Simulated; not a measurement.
ZrPRu

Input

```
crystal:
  lattice:
    - [6.5489, 0.0, 0.0]
    - [-3.27445, 5.6715137669, 0.0]
    - [0.0, 0.0, 4.0531]
  atoms:
    - { symbol: Zr, position: [0.4159453564, 0.4159453564, 0.0] }
    - { symbol: Zr, position: [0.5840546436, 0.0, 0.0] }
    - { symbol: Zr, position: [0.0, 0.5840546436, 0.0] }
    - { symbol: P, position: [0.6666666667, 0.3333333333, 0.5] }
    - { symbol: P, position: [0.3333333333, 0.6666666667, 0.5] }
    - { symbol: P, position: [0.0, 0.0, 0.0] }
    - { symbol: Ru, position: [0.7558037167, 0.7558037167, 0.5] }
    - { symbol: Ru, position: [0.2441962833, 0.0, 0.5] }
    - { symbol: Ru, position: [0.0, 0.2441962833, 0.5] }
basis:
  ecutwfc: 420
kpoints:
  mp_grid: { grid: [9, 9, 10] }
hamiltonian:
  xc: lda
scf:
  occupations: { method: gaussian, width: 0.15 }
output:
  forces: true
  stress: true
  eigenvalues: true
  write_density: true
  write_potential: true
  elf: true
  volumetric_format: npy
```

Run with:

```sh
dft run input.yaml --threads 4 --pin off --max-ram 8192MiB --backend cpu --events-out ev --progress --plain --runs-dir out
```

Below, planes, directions and counts refer to the conventional cell (a = 6.55 Å, b = 6.55 Å, c = 4.05 Å, α = 90.00°, β = 90.00°, γ = 120.00°).

Space group P-62m; a structure from a database of computed crystals, not necessarily the ambient phase; computed pressure about −23 GPa in this cell; computed without spin polarisation.

All numbers below come from DFT LDA, scalar-relativistic, plane waves, PAW.

Core electrons are frozen (PAW), and the valence fields are smoothed inside the atomic spheres.

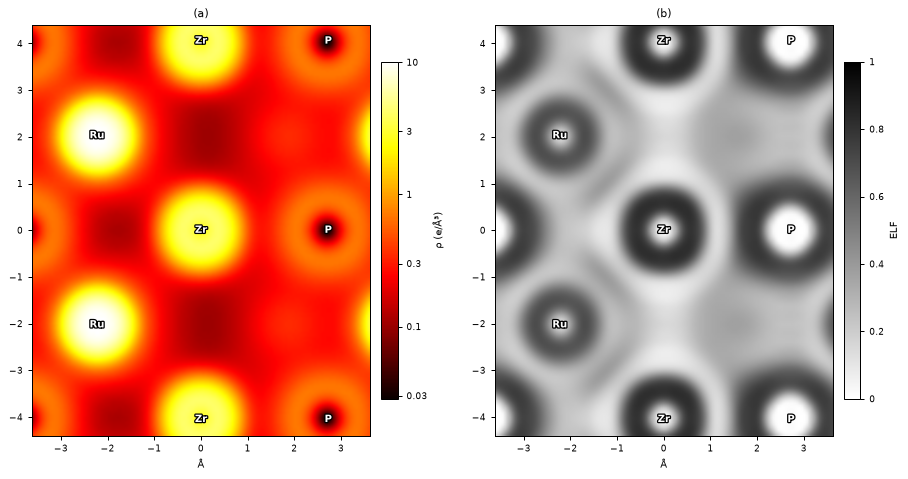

Figure 1. (a) valence electron density; (b) electron localisation function on the (100) plane of the conventional cell.

Question: What do the fields say about this system?

Answer: The plane passes through Zr, P and Ru nuclei.
Zr–P (2.72 Å): ρ at the midpoint is about 0.29 e/Å³; the ELF peaks at about 0.75 in the valence shell of P, 0.8 Å from its nucleus, and is about 0.25 at the midpoint.
Between the atoms the lowest density in this plane is 0.1 e/Å³.
The features right at Zr and Ru lie inside the PAW spheres, where the map follows smoothed inner orbitals and isn't to be read closely.

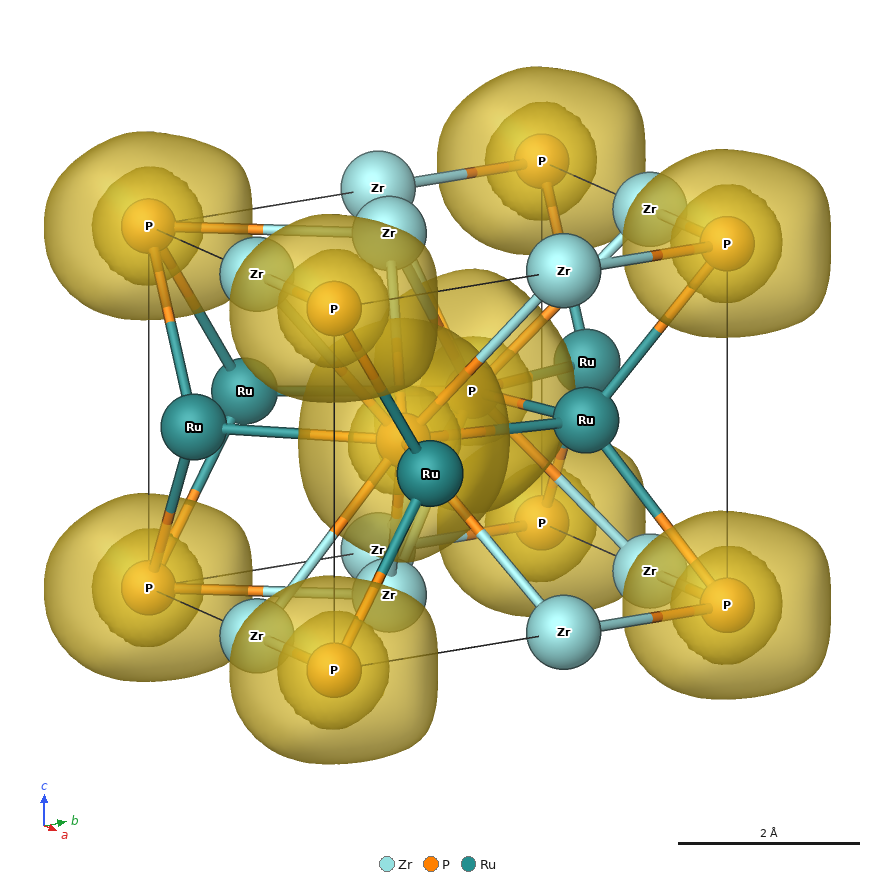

Figure 2. Isosurface of the electron localisation function at 0.6 (yellow), seen slightly off an axis. Core shells and regions of very low density are left out. Sticks mark near contacts.

Question: What do the ELF domains correspond to?

Answer: The ELF exceeds this value in three regions wrapped around P (the valence shell of each), counted in one cell of 9 atoms. Regions shared between cells count once. Along the contacts the grid gives the following. P–Ru (2.53 Å): the ELF peaks at about 0.80 in the valence shell of P, 0.8 Å from its nucleus, and is about 0.35 at the midpoint.

Question: Metal or insulator at this level of theory?

Answer: It is gapless in this calculation (a metal or semimetal).

Timing: the LDA single point behind this (9 atoms in its input) took 9.4 s (wall time) on 4 threads of Intel Xeon 6975P-C (Granite Rapids), with a peak memory of 0.86 GiB. The host was shared with other jobs. The program was a development build.
